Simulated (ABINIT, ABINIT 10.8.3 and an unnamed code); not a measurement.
## K2Se (Fm-3m): Bethe-Salpeter spectra with ABINIT

Aim: the absorption spectrum of K2Se (Fm-3m) with electron-hole interaction, and what each part of the kernel does.

Method: LDA and many-body steps on it, plane waves, in ABINIT 10.8.3 and the unnamed code.

**1. Starting point**

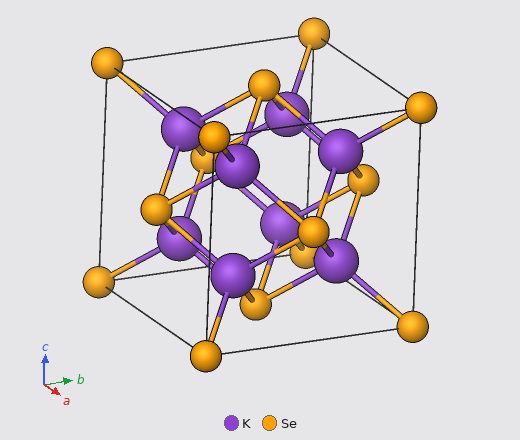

The cell as given, slightly off an axis (potassium purple, selenium orange). This picture shows the conventional cell, with its axes. Some periodic images of atoms are drawn too.

The cell and positions come from the Crystallography Open Database and are kept as given unless a step says otherwise.

**2. Empty states on the mesh, 2×2×2 mesh, 82 bands**

This step: ABINIT 10.8.3; DFT, LDA, plane waves, norm-conserving pseudopotentials.

The sums over transitions need many empty states on a uniform mesh; this step solves for them.

The input, run.abi:

```
acell 3*1.0 Angstrom
rprim 
  -0.000000000000 3.838000000000 3.838000000000
  3.838000000000 -0.000000000000 3.838000000000
  3.838000000000 3.838000000000 -0.000000000000
ntypat 2
znucl 19 34
natom 3
typat 1 1 2
xred 
  0.250000000000 0.250000000000 0.250000000000
  0.750000000000 0.750000000000 0.750000000000
  0.000000000000 0.000000000000 0.000000000000
pp_dirpath "pseudos"
pseudos "K.upf, Se.upf"
ecut 48
ngkpt 2 2 2
nshiftk 1
shiftk 0 0 0
kptopt 1
chksymbreak 0
iscf -2
irdden 1
istwfk *1
nband 82
nbdbuf 6
tolwfr 1e-09
nstep 60
prtvol 0
indata_prefix "in"
outdata_prefix "out"
tmpdata_prefix "tmp"
```

Run with:

```console
OMP_NUM_THREADS=1 mpirun -n 3 abinit run.abi > log
```

Numbers of over 12 decimals in the logs are rounded to 6 here.

The log of the run:

```text
.Version 10.8.3 of ABINIT. v10.8.2 released Aug 2026.

 Symmetries : space group Fm -3 m (#225); Bravais cF (face-center cubic)
[... echo of the input left out ...]
== DATASET  1 ==================================================================
-   mpi_nproc: 3, omp_nthreads: 1 (-1 if OMP is not activated)

--- !DatasetInfo
iteration_state: {dtset: 1, }
dimensions: {natom: 3, nkpt: 3, mband: 82, nsppol: 1, nspinor: 1, nspden: 1, mpw: 12150, }
cutoff_energies: {ecut:  48.0, pawecutdg:  -1.0, }
[...]
0.95489    0.97650    0.97926    0.97926    0.97926    1.01211    1.09090    1.09090
   1.09090    1.17302    1.17302    1.17302    1.18464    1.18464    1.18464    1.26891
   1.26895    1.26898
 prteigrs : prtvol=0 or 1, do not print more k-points.

== END DATASET(S) ==============================================================
================================================================================

 -outvars: echo values of variables after computation  --------
            nband          82
             nkpt           3
          spgroup         225
 [... the other variables as echoed above ...]

 Calculation completed.
```

Elapsed: 27 s, on 3 MPI ranks of Intel Xeon Platinum 8488C (Sapphire Rapids), shared host; peak memory 0.36 GiB.

Numbers from this step:

```yaml
gap: 1.896 eV
k_of_the_valence_top: 0.5, 0.5, 0
k_of_the_conduction_bottom: 0, 0, 0
least_direct_gap: 2.037 eV
k_points_computed: 3
lowest_point_of_the_top_converged_band_above_the_valence_top: 30.59 eV
```

On this mesh the gap is 1.896 eV.

The density comes from a self-consistent run that is not shown.

**3. Screening, 2×2×2 mesh, 76 bands, screening to 98 eV**

The RPA dielectric matrix is built and inverted for each q.

This step: RPA screening on LDA, plane waves, norm-conserving pseudopotentials.

run.abi: that of step 2 with these lines changed.

```diff
@@ -21,10 +21,11 @@
 chksymbreak 0
-iscf -2
-irdden 1
 istwfk *1
-nband 82
-nbdbuf 6
-tolwfr 1e-09
-nstep 60
-prtvol 0
+occopt 1
+irdwfk 1
+optdriver 3
+nband 76
+ecuteps 3.6
+inclvkb 2
+awtr 1
+symchi 1
 indata_prefix "in"
```

Run with:

```console
OMP_NUM_THREADS=1 mpirun -n 4 abinit run.abi > log
```

The log of the run:

```text
.Version 10.8.3 of ABINIT. v10.8.2 released Aug 2026.

 Symmetries : space group Fm -3 m (#225); Bravais cF (face-center cubic)
[... echo of the input left out ...]
== DATASET  1 ==================================================================
-   mpi_nproc: 4, omp_nthreads: 1 (-1 if OMP is not activated)

--- !DatasetInfo
iteration_state: {dtset: 1, }
dimensions: {natom: 3, nkpt: 3, mband: 76, nsppol: 1, nspinor: 1, nspden: 1, mpw: 12150, }
cutoff_energies: {ecut:  48.0, pawecutdg:  -1.0, }
[...]
--------------------------------------------------------------------------------
[... chi0 elements left out ...]
 For q-point:  0.000010 0.000020 0.000030
  dielectric constant =   4.5272
  dielectric constant without local fields =   5.5581

  Average fulfillment of the sum rule on Im[epsilon] for q-point    1 :     33.86  [%]
[... wings left out ...]
  q-point number  2        q = ( 0.500000, 0.000000, 0.000000) [r.l.u.]
--------------------------------------------------------------------------------
[... chi0 elements left out ...]
  Average fulfillment of the sum rule on Im[epsilon] for q-point    2 :     38.75  [%]

 [... 1 further q-points ...]
```

It took 14 s on 4 MPI ranks; peak memory 1.3 GiB; 53 s of CPU time.

This step gave:

* ε∞ with local fields, on this mesh, along the program's q direction: 4.527
* the same without local fields: 5.558
* plasma frequency: 22.63 eV
* plane waves in the screening matrix: 259

Local fields lower ε∞ by 19 %. On a Γ-centred mesh this coarse the value itself is usually too large, while a short band sum pulls it down.

**4. Self-energy, 2×2×2 mesh, 76 bands, screening to 98 eV**

The self-energy is evaluated for the states that the input lists, and the levels follow from it, in one-shot runs by the linearised quasiparticle equation.

This step: G0W0 on LDA, plane waves, norm-conserving pseudopotentials.

run.abi: that of step 3 with these lines changed.

```diff
@@ -24,8 +24,17 @@
 irdwfk 1
-optdriver 3
+optdriver 4
 nband 76
+gwcalctyp 0
+ecutsigx 48
+symsigma 1
+nkptgw 2
+kptgw 
+  0.5000000000 0.5000000000 0.0000000000
+  0.0000000000 0.0000000000 0.0000000000
+bdgw 
+  20 23
+  19 24
 ecuteps 3.6
-inclvkb 2
-awtr 1
-symchi 1
+irdscr 1
+ppmodel 1
 indata_prefix "in"
```

The log of the run:

```text
.Version 10.8.3 of ABINIT. v10.8.2 released Aug 2026.

 Symmetries : space group Fm -3 m (#225); Bravais cF (face-center cubic)
[... echo of the input left out ...]
== DATASET  1 ==================================================================
-   mpi_nproc: 4, omp_nthreads: 1 (-1 if OMP is not activated)

--- !DatasetInfo
iteration_state: {dtset: 1, }
dimensions: {natom: 3, nkpt: 3, mband: 76, nsppol: 1, nspinor: 1, nspden: 1, mpw: 12150, }
cutoff_energies: {ecut:  48.0, pawecutdg:  -1.0, }
[...]
Band     E0 <VxcDFT>   SigX SigC(E0)      Z dSigC/dE  Sig(E)    E-E0       E
[...]
23   6.490  -8.961  -3.837  -2.932   0.830  -0.205  -7.142   1.819   8.308
       24   6.490  -8.961  -3.837  -2.932   0.830  -0.205  -7.142   1.819   8.308

== END DATASET(S) ==============================================================
================================================================================

 -outvars: echo values of variables after computation  --------
           etotal      0.0000000000E+00
            nband          76
             nkpt           3
          spgroup         225
 [... the other variables as echoed above ...]

 Calculation completed.
```

The job ended after 8.4 s (4 MPI ranks; peak memory 1.2 GiB; 33 s of CPU time).

This step gave:

- G0W0 gap on the points computed: 3.057 eV
- starting gap on the mesh: 1.896 eV
- k of the valence top: 0.5, 0.5, 0
- k of the conduction bottom: 0, 0, 0
- least direct G0W0 gap on the computed points: 3.172 eV

The gap on the mesh goes from 1.90 eV to 3.06 eV, a correction of +1.16 eV.

The gap opens by 1.161 eV; the next steps shift the empty bands rigidly by 1.161 eV.

**5. Excitons**

Optical absorption needs the electron-hole interaction, solved here in a basis of vertical transitions on the mesh.

This step: Bethe-Salpeter equation on LDA with a scissors shift, plane waves, norm-conserving pseudopotentials.

run.abi: that of step 4 with these lines changed.

```diff
@@ -24,17 +24,17 @@
 irdwfk 1
-optdriver 4
-nband 76
-gwcalctyp 0
-ecutsigx 48
-symsigma 1
-nkptgw 2
-kptgw 
-  0.5000000000 0.5000000000 0.0000000000
-  0.0000000000 0.0000000000 0.0000000000
-bdgw 
-  20 23
-  19 24
+optdriver 99
+bs_calctype 1
+mbpt_sciss 1.161 eV
+bs_loband 19
+nband 25
+bs_exchange_term 1
+bs_coulomb_term 11
+bs_coupling 0
+bs_algorithm 1
+bs_freq_mesh 0 9 0.05 eV
+zcut 0.15 eV
 ecuteps 3.6
+ecutwfn 24
+inclvkb 2
 irdscr 1
-ppmodel 1
 indata_prefix "in"
```

The log of the run:

```text
.Version 10.8.3 of ABINIT. v10.8.2 released Aug 2026.

 Symmetries : space group Fm -3 m (#225); Bravais cF (face-center cubic)
[... echo of the input left out ...]
== DATASET  1 ==================================================================
-   mpi_nproc: 4, omp_nthreads: 1 (-1 if OMP is not activated)

--- !DatasetInfo
iteration_state: {dtset: 1, }
dimensions: {natom: 3, nkpt: 3, mband: 25, nsppol: 1, nspinor: 1, nspden: 1, mpw: 4314, }
cutoff_energies: {ecut:  24.0, pawecutdg:  -1.0, }
electrons: {nelect:   4.20000000E+01, charge:   0.00000000E+00, occopt:   1.00000000E+00, tsmear:   1.00000000E-02, }

 Exciton: Calculation of dielectric properties by solving the Bethe-Salpeter equation
 in frequency domain and reciprocal space on a transitions basis set.
 Based on a program developed by L. Reining, V. Olevano, F. Sottile,
 S. Albrecht, and G. Onida. Incorporated in ABINIT by M. Giantomassi.

.Using double precision arithmetic ; gwpc =  8

[... cell and pseudopotentials left out ...]
--------------------------------------------------------------------------------

 ==== K-mesh for the wavefunctions ====
 Number of points in the irreducible wedge :     3
[... list of points left out ...]
 Together with 48 symmetry operations and time-reversal symmetry
 yields     8 points in the full Brillouin Zone.

 ==== Q-mesh for the screening function ====
 Number of points in the irreducible wedge :     3
[... list of points left out ...]
 Together with 48 symmetry operations and time-reversal symmetry
 yields     8 points in the full Brillouin Zone.

 vcoul_init : cutoff-mode = AUXILIARY_FUNCTION
 q-points for optical limit:   1
     1)      0.000010    0.000020    0.000030
 setmesh: FFT mesh size selected  =    32x   32x   32
          total number of points  =        32768

 ==== Fundamental parameters for the solution of the Bethe-Salpeter equation: ====
 Algorithm: Direct diagonalization.
 Dimension of the v, W matrices,  npweps  = 259
 Cutoff for the wavefunctions,    npwwfn  = 4279
 Number of k-points in the IBZ,   nkibz   = 3
 Highest empty band included,     nband   = 25
 === Spin UP ===
 Number of resonant transitions          96
 Lowest occupied state                   19
 Highest occupied state                  21
 Lowest unoccupied state                 22
 Highest unoccupied state                25
 Minimum frequency [eV]           Emin    =   0.00
 Maximum frequency [eV]           Emax    =   9.00
 Frequency step [eV]              dE      =   0.05
 Lorentzian broadening [eV]       eta     =   0.15
 RPA L0 with KS energies and KS wavefunctions
 Scissors operator energy [eV] =          1.16
 Local fields effects (v term) included
 Excitonic effects (W term) included
 Full W_GG' included
 W is read from an external SCR file
 Resonant-only calculation (Hermitian case)

 Calculating epsilon_Macro(q-->0,w), along the following directions:
 q = (  1.332887  0.000000  0.000000) [r.l.u.]
 q = (  0.000000  1.332887  0.000000) [r.l.u.]
 q = (  0.000000  0.000000  1.332887) [r.l.u.]
 q = (  0.000000  1.154314  1.154314) [r.l.u.]
 q = (  1.154314  0.000000  1.154314) [r.l.u.]
 q = (  1.154314  1.154314  0.000000) [r.l.u.]
 Number of electrons calculated from density =   41.7768; Expected =   42.0000
 average of density, n =  0.054751
 r_s =    1.6337
 omega_plasma =   22.5711 [eV]

. Writing resonant excitonic Hamiltonian on file out_BSR; file size=   0.00 [Gb].
 Direct diagonalization of the resonant excitonic Hamiltonian, Matrix size= 96
. Using LAPACK sequential version.
 Excitonic eigenvalues in eV up to n=   32
   2.40764   2.40937   2.40938   3.50377   3.57371   3.57411   3.62006   3.62009
   3.65558   4.41866   4.41919   4.45065   4.64963   4.66292   4.67283   4.67345
   4.71539   4.71649   4.75065   4.76851   4.83350   4.84729   4.88630   4.89400
   4.90571   5.05902   5.06360   5.06691   5.12925   5.14636   5.14641   5.17503

 First excitonic eigenvalue=    2.41 [eV]
 Last  excitonic eigenvalue=    8.56 [eV]

 GW  direct gap       3.20  0.00 [eV]
 EXC direct gap       2.41  0.00 [eV]
 EXC binding energy   0.79  0.00 [eV]

 Excitonic eigenvalues up to the GW energy gap [eV]
  1 (  2.41  0.00)
  2 (  2.41  0.00)
  3 (  2.41  0.00)

 Macroscopic dielectric function:
 omega [eV] <KS_RPA_nlf>  <GW_RPA_nlf>  <BSE>
   0.0000   4.5875   0.0000   3.5717   0.0000   4.3339   0.0000
   0.0500   4.5888   0.0078   3.5721   0.0024   4.3349   0.0058
   0.1000   4.5926   0.0156   3.5733   0.0047   4.3377   0.0115
   0.1500   4.5990   0.0235   3.5752   0.0071   4.3425   0.0174
   0.2000   4.6080   0.0316   3.5780   0.0095   4.3492   0.0233
   0.2500   4.6197   0.0398   3.5815   0.0119   4.3578   0.0293
   0.3000   4.6341   0.0483   3.5858   0.0143   4.3684   0.0355
   0.3500   4.6513   0.0572   3.5909   0.0168   4.3811   0.0418
   0.4000   4.6714   0.0664   3.5969   0.0193   4.3959   0.0483
   0.4500   4.6946   0.0760   3.6037   0.0218   4.4129   0.0551

 Writing KS-RPA macroscopic dielectric function without local fields to file: out_RPA_NLF_MDF
 Writing GW-RPA macroscopic dielectric function without local fields to file: out_GW_NLF_MDF
 Writing EXC Macroscopic dielectric function to file: out_EXC_MDF

== END DATASET(S) ==============================================================
================================================================================

 -outvars: echo values of variables after computation  --------
           etotal      0.0000000000E+00
            nband          25
             nkpt           3
          spgroup         225
 [... the other variables as echoed above ...]

 Calculation completed.
```

Wall time 4.7 s (4 MPI ranks); peak memory 0.53 GiB; 18 s of CPU time.

Numbers from this step:

```yaml
direct_gap_of_the_transition_levels: 3.198 eV
transitions_in_the_window: 96
first_strong_exciton_over_a_fiftieth_of_the_strongest_listed: 2.408 eV
lowest_state: 2.408 eV
binding_of_the_lowest_state_below_the_direct_gap: 0.7909 eV
coulomb_term_of_one_mesh_cell: 0.9340 eV
```

The binding is 0.85 times the screened Coulomb term of one mesh cell (0.93 eV), so it is not shown settled.

The lowest state lies at 2.408 eV, 0.791 eV under the direct gap.

Lines within 3 meV are set at the lowest of them, and the highest group, which the list may cut short, is left out; lines within 3 meV are set at the lowest of them, and the highest group, which the list may cut short, is left out. Exciton lines, with heights relative to the strongest:

```csv
position (eV),lines merged,"oscillator strength, relative"
2.408,3,100
3.504,1,0.0
3.574,2,2.9
3.620,2,5.8
3.656,1,3.9
4.419,2,2.7
4.451,1,1.3
4.650,1,21
```

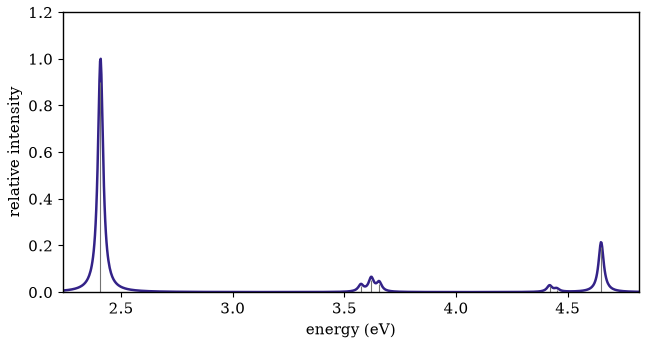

The exciton spectrum, broadened with Lorentzians of width 0.028 eV; bars mark the lines.

The ε₂ has structure finer than the step of the table below, so its rows give means over 0.5 eV, whole bins alone (the curve runs from 0 to 9 eV). Peaks (eV: height): BSE 2.40: 15.0, 4.65: 10.4, 5.60: 6.68; no electron-hole interaction 3.20: 12.0, 4.35: 2.80, 5.45: 11.6, 5.90: 7.00, 6.55: 5.25; Kohn-Sham, no shift 2.05: 11.9, 3.20: 2.77, 4.30: 11.7, 4.75: 6.94, 5.40: 5.21.

Mean over the three Cartesian directions of q; broadening 0.15 eV; transition window only. Limits: finite bands, cutoff and mesh; no spin-orbit coupling; coarse k mesh; exciton not shown settled in the k mesh. The ε₂ by photon energy; means over each step:

```csv
photon energy (eV),BSE,no electron-hole interaction,"Kohn-Sham, no shift"
0.5,0.0635,0.0247,0.0890
1.0,0.166,0.0562,0.263
1.5,0.443,0.108,1.09
2.0,2.46,0.221,7.37
2.5,8.94,0.646,1.69
3.0,1.31,5.71,1.66
3.5,1.60,3.66,1.53
4.0,1.24,1.16,5.18
4.5,5.91,1.88,7.68
5.0,5.11,3.18,4.02
5.5,4.86,8.17,3.33
6.0,1.76,5.04,1.10
6.5,1.20,3.83,0.340
7.0,0.385,1.30,0.142
7.5,0.139,0.590,0.0865
8.0,0.0820,0.178,0.0594
8.5,0.0561,0.102,0.0434
```

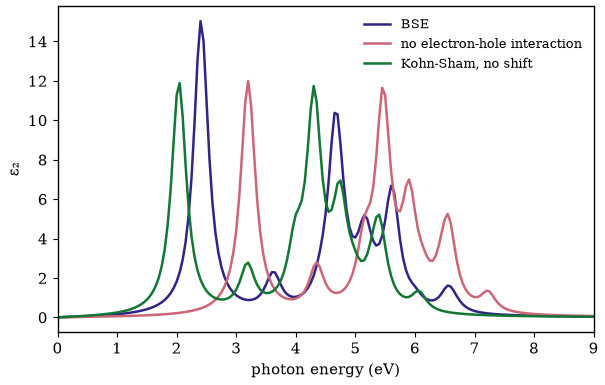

ε₂, plotted against photon energy.

**6. Triplet (no exchange term)**

run.abi: that of step 5 with these lines changed.

```diff
@@ -28,4 +28,4 @@
 bs_loband 19
-nband 25
-bs_exchange_term 1
+nband 23
+bs_exchange_term 0
 bs_coulomb_term 11
@@ -33,3 +33,3 @@
 bs_algorithm 1
-bs_freq_mesh 0 9 0.05 eV
+bs_freq_mesh 0 7 0.05 eV
 zcut 0.15 eV
```

The log of the run:

```text
.Version 10.8.3 of ABINIT. v10.8.2 released Aug 2026.

 Symmetries : space group Fm -3 m (#225); Bravais cF (face-center cubic)
[... echo of the input left out ...]
== DATASET  1 ==================================================================
-   mpi_nproc: 4, omp_nthreads: 1 (-1 if OMP is not activated)

--- !DatasetInfo
iteration_state: {dtset: 1, }
dimensions: {natom: 3, nkpt: 3, mband: 23, nsppol: 1, nspinor: 1, nspden: 1, mpw: 4314, }
cutoff_energies: {ecut:  24.0, pawecutdg:  -1.0, }
electrons: {nelect:   4.20000000E+01, charge:   0.00000000E+00, occopt:   1.00000000E+00, tsmear:   1.00000000E-02, }

 Exciton: Calculation of dielectric properties by solving the Bethe-Salpeter equation
 in frequency domain and reciprocal space on a transitions basis set.
 Based on a program developed by L. Reining, V. Olevano, F. Sottile,
 S. Albrecht, and G. Onida. Incorporated in ABINIT by M. Giantomassi.

.Using double precision arithmetic ; gwpc =  8

[... cell and pseudopotentials left out ...]
--------------------------------------------------------------------------------

 ==== K-mesh for the wavefunctions ====
 Number of points in the irreducible wedge :     3
[... list of points left out ...]
 Together with 48 symmetry operations and time-reversal symmetry
 yields     8 points in the full Brillouin Zone.

 ==== Q-mesh for the screening function ====
 Number of points in the irreducible wedge :     3
[... list of points left out ...]
 Together with 48 symmetry operations and time-reversal symmetry
 yields     8 points in the full Brillouin Zone.

 vcoul_init : cutoff-mode = AUXILIARY_FUNCTION
 q-points for optical limit:   1
     1)      0.000010    0.000020    0.000030
 setmesh: FFT mesh size selected  =    32x   32x   32
[...]
q = (  1.154314  1.154314  0.000000) [r.l.u.]
 Number of electrons calculated from density =   41.7768; Expected =   42.0000
 average of density, n =  0.054751
 r_s =    1.6337
 omega_plasma =   22.5711 [eV]

. Writing resonant excitonic Hamiltonian on file out_BSR; file size=   0.00 [Gb].
 Direct diagonalization of the resonant excitonic Hamiltonian, Matrix size= 48
. Using LAPACK sequential version.
 Excitonic eigenvalues in eV up to n=   32
   2.32846   2.33193   2.33212   3.55754   3.56099   3.56111   3.59813   3.59963
   3.61352   4.37904   4.38124   4.38209   4.51543   4.54280   4.54304   4.64735
   4.68651   4.69150   4.75750   4.77321   4.78014   4.78464   4.90963   4.91042
   4.91406   5.02949   5.03156   5.03456   5.04350   5.07642   5.07761   5.14401

 First excitonic eigenvalue=    2.33 [eV]
 Last  excitonic eigenvalue=    6.02 [eV]

 GW  direct gap       3.20  0.00 [eV]
 EXC direct gap       2.33  0.00 [eV]
 EXC binding energy   0.87  0.00 [eV]

 Excitonic eigenvalues up to the GW energy gap [eV]
  1 (  2.33  0.00)
  2 (  2.33  0.00)
  3 (  2.33  0.00)

 Macroscopic dielectric function:
 omega [eV] <KS_RPA_nlf>  <GW_RPA_nlf>  <BSE>
   0.0000   4.2971   0.0000   3.3319   0.0000   4.2759   0.0000
   0.0500   4.2983   0.0076   3.3323   0.0023   4.2770   0.0067
   0.1000   4.3020   0.0153   3.3334   0.0045   4.2803   0.0135
[...]
0.4000   4.3794   0.0652   3.3562   0.0186   4.3482   0.0566
   0.4500   4.4022   0.0747   3.3628   0.0211   4.3681   0.0646

 Writing KS-RPA macroscopic dielectric function without local fields to file: out_RPA_NLF_MDF
 Writing GW-RPA macroscopic dielectric function without local fields to file: out_GW_NLF_MDF
 Writing EXC Macroscopic dielectric function to file: out_EXC_MDF

== END DATASET(S) ==============================================================
================================================================================

 -outvars: echo values of variables after computation  --------
           etotal      0.0000000000E+00
            nband          23
             nkpt           3
          spgroup         225
 [... the other variables as echoed above ...]

 Calculation completed.
```

It took 4.1 s on 4 MPI ranks; peak memory 0.45 GiB; 16 s of CPU time.

The lowest triplet lies at 2.328 eV; without spin-orbit coupling triplets are dark, so no spectrum is read.

[end of part 1 of 3]

[Paths, hosts, dates, memory and timing lines, banners, echoed tables and standing remarks are left out of the program output.]

[Logs are printed without paths, hosts, clocks, repeated set-up lines and the standing remarks that a program may print on its own settings, such as how far it seeks lower states.]

[Runs of the session that timed out or met a known fault of the program may be left out.]

[Hosts, paths, dates, database ids (printed as entryN), source tags and the programs' standing remarks are cut or masked in the printed files.]

[G0W0 gaps are taken among the corrected bands and points alone; a level outside them can change the order at an edge.]

[Where the unnamed code stands beside ABINIT at settings called matched, ABINIT's density can come from a denser mesh and the files from another edition; pairs whose starting gaps differed by over 0.03 eV were left out, so agreement reads better than it is.]
